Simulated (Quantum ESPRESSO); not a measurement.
## Run report: TaHg4P3, projected density-of-states run (part 1 of 2)

System: TaHg4P3 (R-3m, 8 atoms in the cell).
Method: Kohn-Sham DFT of a periodic cell, optB86b-vdW, SPMS 1.0 PBE, no spin polarisation (Quantum ESPRESSO 7.5).

The structure was made by swapping elements on the sites of another compound; it need not be a known phase.

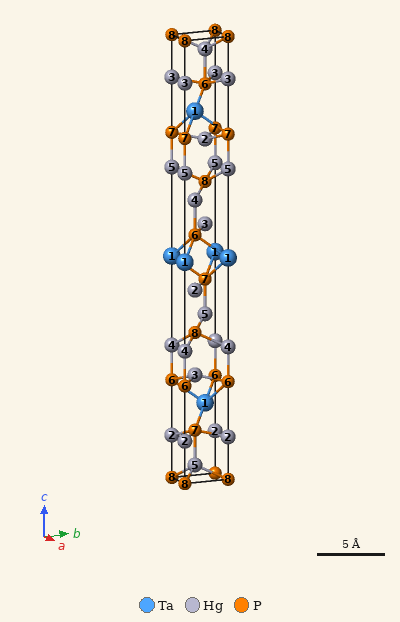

Fig. 1: The input geometry (ball-and-stick view of the cell 3 times as large as that of the calculation, set on its symmetry axes, seen slightly off an axis; atoms are numbered from 1 in the order of the input). An atom can appear more than once, as a periodic image. Near neighbours in the periodic cell (some may lie outside the picture): Ta has 6 P at 3.13 Å; Hg has 3 P at 2.62 Å; Hg has 4 P at 2.63 to 2.80 Å; P has 4 Hg at 2.62 to 2.63 Å and 3 Ta at 3.13 Å; P has 6 Hg at 2.80 Å.

**Input file**
```
&CONTROL
  calculation = 'scf'
  prefix = 'pwscf'
  outdir = './tmp'
  pseudo_dir = './pseudo'
  tprnfor = .true.
  tstress = .true.
  disk_io = 'low'
/
&SYSTEM
  ibrav = 0
  nat = 8
  ntyp = 3
  ecutwfc = 59
  nbnd = 69
  input_dft = 'vdw-df-ob86'
  occupations = 'smearing'
  smearing = 'mv'
  degauss = 0.00367493
/
&ELECTRONS
  conv_thr = 1.6d-09
  electron_maxstep = 120
  mixing_beta = 0.5
/
ATOMIC_SPECIES
Ta   180.9479 73_Ta_13_2.2_2.6_pbe_n_v1.0.upf
Hg   200.5920 80_Hg_20_1.9_2.5_pbe_n_v1.0.upf
P     30.9738 15_P_5_1.8_1.9_pbe_n_v1.0.upf
CELL_PARAMETERS angstrom
   2.2150865900    1.2788808400   11.1654369800
  -2.2150865900    1.2788808400   11.1654369800
   0.0000000000   -2.5577616700   11.1654369800
ATOMIC_POSITIONS crystal
Ta     0.5000000000    0.5000000000    0.5000000000
Hg     0.0956800000    0.0956800000    0.0956800000
Hg     0.9043200000    0.9043200000    0.9043200000
Hg     0.2990800100    0.2990800100    0.2990800100
Hg     0.7009199900    0.7009199900    0.7009199900
P      0.2205300000    0.2205300000    0.2205300000
P      0.7794700000    0.7794700000    0.7794700000
P      0.0000000000    0.0000000000    0.0000000000
K_POINTS automatic
3 3 3 0 0 0
```

**File pp_density.in**
```
&INPUTPP
  prefix = 'pwscf'
  outdir = './tmp'
  filplot = 'density.dat'
  plot_num = 0
/
&PLOT
  nfile = 1
  filepp(1) = 'density.dat'
  iflag = 3
  output_format = 6
  fileout = 'density.cube'
/
```

**File pp_potential.in**
```
&INPUTPP
  prefix = 'pwscf'
  outdir = './tmp'
  filplot = 'potential.dat'
  plot_num = 11
/
&PLOT
  nfile = 1
  filepp(1) = 'potential.dat'
  iflag = 3
  output_format = 6
  fileout = 'potential.cube'
/
```

**File pp_elf.in**
```
&INPUTPP
  prefix = 'pwscf'
  outdir = './tmp'
  filplot = 'elf.dat'
  plot_num = 8
/
&PLOT
  nfile = 1
  filepp(1) = 'elf.dat'
  iflag = 3
  output_format = 6
  fileout = 'elf.cube'
/
```

**File nscf.in**
```
&CONTROL
  calculation = 'nscf'
  prefix = 'pwscf'
  outdir = './tmp'
  pseudo_dir = './pseudo'
  disk_io = 'low'
/
&SYSTEM
  ibrav = 0
  nat = 8
  ntyp = 3
  ecutwfc = 59
  nbnd = 69
  input_dft = 'vdw-df-ob86'
  occupations = 'tetrahedra_opt'
/
&ELECTRONS
  conv_thr = 1d-08
  electron_maxstep = 120
  mixing_beta = 0.5
/
ATOMIC_SPECIES
Ta   180.9479 73_Ta_13_2.2_2.6_pbe_n_v1.0.upf
Hg   200.5920 80_Hg_20_1.9_2.5_pbe_n_v1.0.upf
P     30.9738 15_P_5_1.8_1.9_pbe_n_v1.0.upf
CELL_PARAMETERS angstrom
   2.2150865900    1.2788808400   11.1654369800
  -2.2150865900    1.2788808400   11.1654369800
   0.0000000000   -2.5577616700   11.1654369800
ATOMIC_POSITIONS crystal
Ta     0.5000000000    0.5000000000    0.5000000000
Hg     0.0956800000    0.0956800000    0.0956800000
Hg     0.9043200000    0.9043200000    0.9043200000
Hg     0.2990800100    0.2990800100    0.2990800100
Hg     0.7009199900    0.7009199900    0.7009199900
P      0.2205300000    0.2205300000    0.2205300000
P      0.7794700000    0.7794700000    0.7794700000
P      0.0000000000    0.0000000000    0.0000000000
K_POINTS automatic
5 5 5 0 0 0
```

**File projwfc.in**
```
&PROJWFC
  prefix = 'pwscf'
  outdir = './tmp'
  filpdos = 'p'
  Emin = -4
  Emax = 21
  DeltaE = 0.05
/
```

Machine: 1 thread of Intel Xeon (Granite Rapids), 16 GiB of memory available, shared host.

Command:
```bash
OMP_NUM_THREADS=1 pw.x -in pw.in > pw.out
OMP_NUM_THREADS=1 pp.x -in pp_density.in > pp_density.out
OMP_NUM_THREADS=1 pp.x -in pp_potential.in > pp_potential.out
OMP_NUM_THREADS=1 pp.x -in pp_elf.in > pp_elf.out
OMP_NUM_THREADS=1 pw.x -in nscf.in > nscf.out
OMP_NUM_THREADS=1 projwfc.x -in projwfc.in > projwfc.out
```

**Output**
```
This program is part of the open-source Quantum ESPRESSO suite
     for quantum simulation of materials; please cite
         "P. Giannozzi et al., J. Phys.:Condens. Matter 21 395502 (2009);
         "P. Giannozzi et al., J. Phys.:Condens. Matter 29 465901 (2017);
         "P. Giannozzi et al., J. Chem. Phys. 152 154105 (2020);
          URL
     in publications or presentations arising from this work. More details at

     IMPORTANT: XC functional enforced from input :
     Exchange-correlation= VDW-DF-OB86
                           (   1   4  24   0   1   0   0)
     Any further DFT definition will be discarded
     Please, verify this is what you really want

     Message from routine setup:
     using ibrav=0 with symmetry is DISCOURAGED, use correct ibrav instead

     G-vector sticks info
     --------------------
     sticks:   dense  smooth     PW     G-vecs:    dense   smooth      PW
     Sum        3335    3335    961                78463    78463   12055

     Using Slab Decomposition

     bravais-lattice index     =            0
     lattice parameter (alat)  =      21.6462  a.u.
     unit-cell volume          =    1280.6910 (a.u.)^3
     number of atoms/cell      =            8
     number of atomic types    =            3
     number of electrons       =       108.00
     number of Kohn-Sham states=           69
     kinetic-energy cutoff     =      59.0000  Ry
     charge density cutoff     =     236.0000  Ry
     scf convergence threshold =      1.6E-09
     mixing beta               =       0.5000
     number of iterations used =            8  plain     mixing
     Exchange-correlation= VDW-DF-OB86
                           (   1   4  24   0   1   0   0)

     celldm(1)=  21.646161  celldm(2)=   0.000000  celldm(3)=   0.000000
     celldm(4)=   0.000000  celldm(5)=   0.000000  celldm(6)=   0.000000

     crystal axes: (cart. coord. in units of alat)
               a(1) = (   0.193379   0.111647   0.974751 )
               a(2) = (  -0.193379   0.111647   0.974751 )
               a(3) = (   0.000000  -0.223295   0.974751 )

     reciprocal axes: (cart. coord. in units 2 pi/alat)
               b(1) = (  2.585600  1.492797  0.341968 )
               b(2) = ( -2.585600  1.492797  0.341968 )
               b(3) = ( -0.000000 -2.985594  0.341968 )

     PseudoPot. # 1 for Ta read from file:
     73_Ta_13_2.2_2.6_pbe_n_v1.0.upf
     Pseudo is Norm-conserving + core correction, Zval = 13.0
     Generated using ONCVPSP code by D. R. Hamann
     Using radial grid of 1452 points,  8 beta functions with:
                l(1) =   0
                l(2) =   0
                l(3) =   1
                l(4) =   1
                l(5) =   2
                l(6) =   2
                l(7) =   3
                l(8) =   3

     PseudoPot. # 2 for Hg read from file:
     80_Hg_20_1.9_2.5_pbe_n_v1.0.upf
     Pseudo is Norm-conserving + core correction, Zval = 20.0
     Generated using ONCVPSP code by D. R. Hamann
     Using radial grid of 1256 points,  7 beta functions with:
                l(1) =   0
                l(2) =   0
                l(3) =   1
                l(4) =   1
                l(5) =   2
                l(6) =   2
                l(7) =   3

     PseudoPot. # 3 for P  read from file:
     15_P_5_1.8_1.9_pbe_n_v1.0.upf
     Pseudo is Norm-conserving + core correction, Zval =  5.0
     Generated using ONCVPSP code by D. R. Hamann
     Using radial grid of 1300 points,  6 beta functions with:
                l(1) =   0
                l(2) =   0
                l(3) =   1
                l(4) =   1
                l(5) =   2
                l(6) =   2

     atomic species   valence    mass     pseudopotential
     Ta               13.00   180.94790     Ta( 1.00)
     Hg               20.00   200.59200     Hg( 1.00)
     P                 5.00    30.97380     P ( 1.00)

     12 Sym. Ops., with inversion, found

   Cartesian axes

     site n.     atom                  positions (alat units)
         1        Ta     tau(   1) = (   0.0000000   0.0000000   1.4621265  )
         2        Hg     tau(   2) = (   0.0000000   0.0000000   0.2797925  )
         3        Hg     tau(   3) = (  -0.0000000   0.0000000   2.6444605  )
         4        Hg     tau(   4) = (  -0.0000000   0.0000000   0.8745856  )
         5        Hg     tau(   5) = (  -0.0000000   0.0000000   2.0496674  )
         6        P      tau(   6) = (  -0.0000000   0.0000000   0.6448855  )
         7        P      tau(   7) = (  -0.0000000   0.0000000   2.2793675  )
         8        P      tau(   8) = (   0.0000000   0.0000000   0.0000000  )

     number of k points=     6  Marzari-Vanderbilt smearing, width (Ry)=  0.0037
                       cart. coord. in units 2pi/alat
        k(    1) = (   0.0000000   0.0000000   0.0000000), wk =   0.0740741
        k(    2) = (  -0.0000000  -0.9951979   0.1139892), wk =   0.4444444
        k(    3) = (  -0.8618666  -0.4975989   0.2279784), wk =   0.4444444
        k(    4) = (  -0.8618666   1.4927968  -0.0000000), wk =   0.4444444
        k(    5) = (   0.0000000  -0.0000000   0.3419677), wk =   0.1481481
        k(    6) = (   0.0000000   1.9903957   0.1139892), wk =   0.4444444

     Dense  grid:    78463 G-vectors     FFT dimensions: ( 108, 108, 108)

     Initial potential from superposition of free atoms

     starting charge     107.9984, renormalised to     108.0000

     %%%%%%%%%%%%%%%%%%%%%%%%%%%%%%%%%%%%%%%%%%%%%%%%%%%%%%%%%%%%%%%%%%%%%%%%
     %                                                                      %
     % You are using vdW-DF, which was implemented by the Thonhauser group. %
     % Please cite the following two papers that made this development      %
     % possible and the two reviews that describe the various versions:     %
     %                                                                      %
     %   T. Thonhauser et al., PRL 115, 136402 (2015).                      %
     %   T. Thonhauser et al., PRB 76, 125112 (2007).                       %
     %   K. Berland et al., Rep. Prog. Phys. 78, 066501 (2015).             %
     %   D.C. Langreth et al., J. Phys.: Condens. Matter 21, 084203 (2009). %
     %                                                                      %
     % If you are calculating stress with vdW-DF, please also cite:         %
     %                                                                      %
     %   R. Sabatini et al., J. Phys.: Condens. Matter 24, 424209 (2012).   %
     %                                                                      %
     %%%%%%%%%%%%%%%%%%%%%%%%%%%%%%%%%%%%%%%%%%%%%%%%%%%%%%%%%%%%%%%%%%%%%%%%

     %%%%%%%%%%%%%%%%%%%%%%%%%%%%%%%%%%%%%%%%%%%%%%%%%%%%%%%%%%%%%%%%%%%%%%%%
     %                                                                      %
     %  vdW-DF NEWS:                                                        %
     %                                                                      %
     %  * vdW-DF3 is now available. DOI: 10.1021/acs.jctc.0c00471           %
     %    use with input_dft = 'vdW-DF3-opt1' or 'vdW-DF3-opt2'             %
     %                                                                      %
     %  * Unscreened and range-separated hybrid vdW-DF-cx functionals       %
     %    DOI: 10.1063/1.4986522 and 10.1088/1361-648X/ac2ad2               %
     %    use with input_dft = 'vdW-DF-cx0'    and 'vdW-DF-ahcx'            %
     %  * Unscreened and range-separated hybrid vdW-DF2-b86r functionals    %
     %    DOI: 10.1063/1.4986522 and DOI: 10.1103/PhysRevX.12.041003        %
     %    use with input_dft = 'vdW-DF2-br0' and 'vdW-DF2-ahbr'             %
     %                                                                      %
     %%%%%%%%%%%%%%%%%%%%%%%%%%%%%%%%%%%%%%%%%%%%%%%%%%%%%%%%%%%%%%%%%%%%%%%%

     Starting wfcs are   62 randomized atomic wfcs +    7 random wfcs

     Self-consistent Calculation

     iteration #  1     ecut=    59.00 Ry     beta= 0.50
     Davidson diagonalization with overlap
     ethr =  1.00E-02,  avg # of iterations =  4.5

     Threshold (ethr) on eigenvalues was too large:
     Diagonalizing with lowered threshold

     Davidson diagonalization with overlap
     ethr =  5.62E-04,  avg # of iterations =  1.2

     total energy              =   -1479.12467431 Ry
     estimated scf accuracy    <       0.61310088 Ry

     iteration #  2     ecut=    59.00 Ry     beta= 0.50
     Davidson diagonalization with overlap
     ethr =  5.68E-04,  avg # of iterations =  3.8

     total energy              =   -1478.27039011 Ry
     estimated scf accuracy    <      20.65936246 Ry

     iteration #  3     ecut=    59.00 Ry     beta= 0.50
     Davidson diagonalization with overlap
     ethr =  5.68E-04,  avg # of iterations =  4.5

     total energy              =   -1479.33760716 Ry
     estimated scf accuracy    <       1.37017611 Ry

     iteration #  4     ecut=    59.00 Ry     beta= 0.50
     Davidson diagonalization with overlap
     ethr =  5.68E-04,  avg # of iterations =  1.8

     total energy              =   -1479.38632345 Ry
     estimated scf accuracy    <       0.08110421 Ry

     iteration #  5     ecut=    59.00 Ry     beta= 0.50
     Davidson diagonalization with overlap
     ethr =  7.51E-05,  avg # of iterations =  3.2

     total energy              =   -1479.38759117 Ry
     estimated scf accuracy    <       0.01223452 Ry

     iteration #  6     ecut=    59.00 Ry     beta= 0.50
     Davidson diagonalization with overlap
     ethr =  1.13E-05,  avg # of iterations =  6.3

     total energy              =   -1479.38802975 Ry
     estimated scf accuracy    <       0.00390054 Ry

     iteration #  7     ecut=    59.00 Ry     beta= 0.50
     Davidson diagonalization with overlap
     ethr =  3.61E-06,  avg # of iterations =  2.0

     total energy              =   -1479.38839744 Ry
     estimated scf accuracy    <       0.00187275 Ry

     iteration #  8     ecut=    59.00 Ry     beta= 0.50
     Davidson diagonalization with overlap
     ethr =  1.73E-06,  avg # of iterations =  1.7

     total energy              =   -1479.38849896 Ry
     estimated scf accuracy    <       0.00026242 Ry

     iteration #  9     ecut=    59.00 Ry     beta= 0.50
     Davidson diagonalization with overlap
     ethr =  2.43E-07,  avg # of iterations =  1.8

     total energy              =   -1479.38850661 Ry
     estimated scf accuracy    <       0.00004435 Ry

     iteration # 10     ecut=    59.00 Ry     beta= 0.50
     Davidson diagonalization with overlap
     ethr =  4.11E-08,  avg # of iterations =  1.7

     total energy              =   -1479.38850824 Ry
     estimated scf accuracy    <       0.00000486 Ry

     iteration # 11     ecut=    59.00 Ry     beta= 0.50
     Davidson diagonalization with overlap
     ethr =  4.50E-09,  avg # of iterations =  2.0

     total energy              =   -1479.38850893 Ry
     estimated scf accuracy    <       0.00000086 Ry

     iteration # 12     ecut=    59.00 Ry     beta= 0.50
     Davidson diagonalization with overlap
     ethr =  7.93E-10,  avg # of iterations =  1.0

     total energy              =   -1479.38850895 Ry
     estimated scf accuracy    <       0.00000010 Ry

     iteration # 13     ecut=    59.00 Ry     beta= 0.50
     Davidson diagonalization with overlap
     ethr =  8.81E-11,  avg # of iterations =  2.0

     total energy              =   -1479.38850896 Ry
     estimated scf accuracy    <          2.4E-09 Ry

     iteration # 14     ecut=    59.00 Ry     beta= 0.50
     Davidson diagonalization with overlap
     ethr =  2.19E-12,  avg # of iterations =  4.2

     End of self-consistent calculation

          k = 0.0000 0.0000 0.0000 (  9807 PWs)   bands (ev):

  -104.0123-104.0123-103.5356-103.5354 -58.5142 -52.4717 -52.4717 -52.4717
   -52.4717 -52.4089 -52.4089 -52.0112 -52.0067 -51.9604 -51.9604 -51.9579
   -51.9579 -24.8738 -24.8738 -24.6976  -0.7379  -0.3609   0.3862   3.3174
     3.3174   3.3439   3.3439   3.7460   3.7972   3.7972   3.8069   3.8471
     3.8471   4.1489   4.1489   4.3975   4.5164   4.5164   4.5564   4.6775
     4.6775   5.0101   5.0101   6.0260   6.7129   9.1847   9.1847   9.6582
     9.9266  10.0954  10.4639  10.4639  10.8767  10.8767  10.9894  11.2694
    11.2694  11.3429  12.4257  12.4257  14.3656  14.7452  14.7761  14.7761
    15.2158  15.2158  15.4512  15.8577  17.0032

          k =-0.0000-0.9952 0.1140 (  9794 PWs)   bands (ev):

  -104.0123-104.0123-103.5356-103.5355 -58.5142 -52.4719 -52.4719 -52.4718
   -52.4718 -52.4089 -52.4089 -52.0103 -52.0077 -51.9606 -51.9601 -51.9584
   -51.9577 -24.8793 -24.8752 -24.6968  -0.1789  -0.0210   0.7420   3.3823
     3.5083   3.5824   3.6388   3.6610   3.7610   3.8279   3.8887   3.8978
     4.1728   4.1856   4.2846   4.4228   4.4772   4.4936   4.5443   4.6084
     4.6616   4.8020   4.9774   6.1222   6.5224   6.8306   7.2617   8.4520
     8.5680   9.1006   9.6027  10.2208  10.3478  10.6982  11.4278  11.4882
    11.8500  12.1901  12.5161  12.8500  13.9181  14.0862  14.9903  15.5787
    15.6862  15.9536  16.5011  17.1976  17.6698

          k =-0.8619-0.4976 0.2280 (  9822 PWs)   bands (ev):

  -104.0123-104.0123-103.5356-103.5355 -58.5142 -52.4719 -52.4719 -52.4718
   -52.4718 -52.4089 -52.4089 -52.0103 -52.0077 -51.9606 -51.9601 -51.9584
   -51.9577 -24.8793 -24.8752 -24.6968  -0.1634  -0.0403   0.7451   3.4212
     3.5013   3.5764   3.6467   3.6551   3.7457   3.8184   3.8804   3.8985
     4.1858   4.2321   4.2488   4.3770   4.4494   4.5028   4.5399   4.6216
     4.6610   4.8295   4.9795   6.2828   6.3283   6.7933   7.4800   8.2254
     8.6245   9.0059   9.5054  10.2684  10.4452  11.1818  11.2970  11.5126
    11.6392  12.1556  12.4724  12.9403  13.4026  14.6446  15.2176  15.4197
    15.6719  15.6943  16.2767  17.2789  17.3157

          k =-0.8619 1.4928-0.0000 (  9820 PWs)   bands (ev):
```

Timing: the Quantum ESPRESSO run behind this (8 atoms in its input) took 19 min of wall time on one thread of Intel Xeon 6975P-C (Granite Rapids). The machine was shared with other jobs, which can slow a run.
